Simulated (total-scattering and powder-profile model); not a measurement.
# Phase fractions by powder diffraction: MnB and MnB₄

Simulated scans for Co Kα₁ and Kα₂ radiation of powders mixed from MnB (Pnma) and MnB₄ (P2₁/c). The ticks mark the lines of each phase that reach 3 % of its strongest.

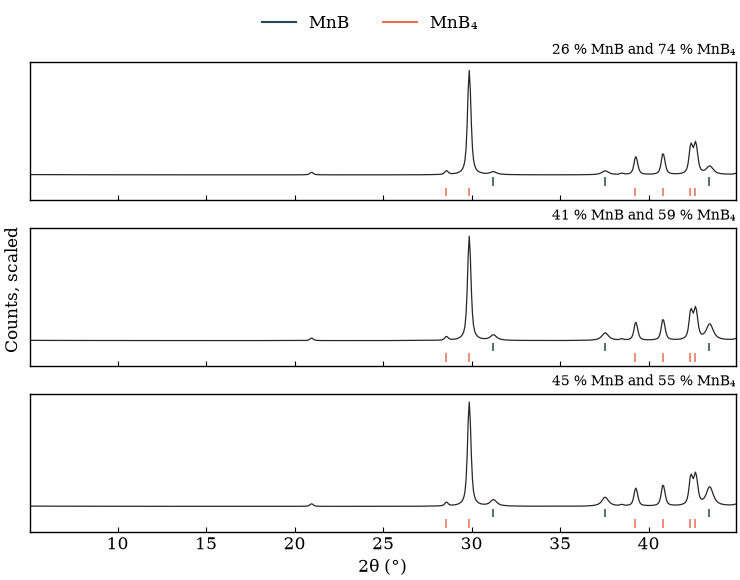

With 26 % by weight, MnB shows itself at 43.4° by (011), which reaches 9 % of the highest peak. Equal weights don't give equal lines: heights depend on what each structure scatters, on how many lines share it, and on how wide the lines are.
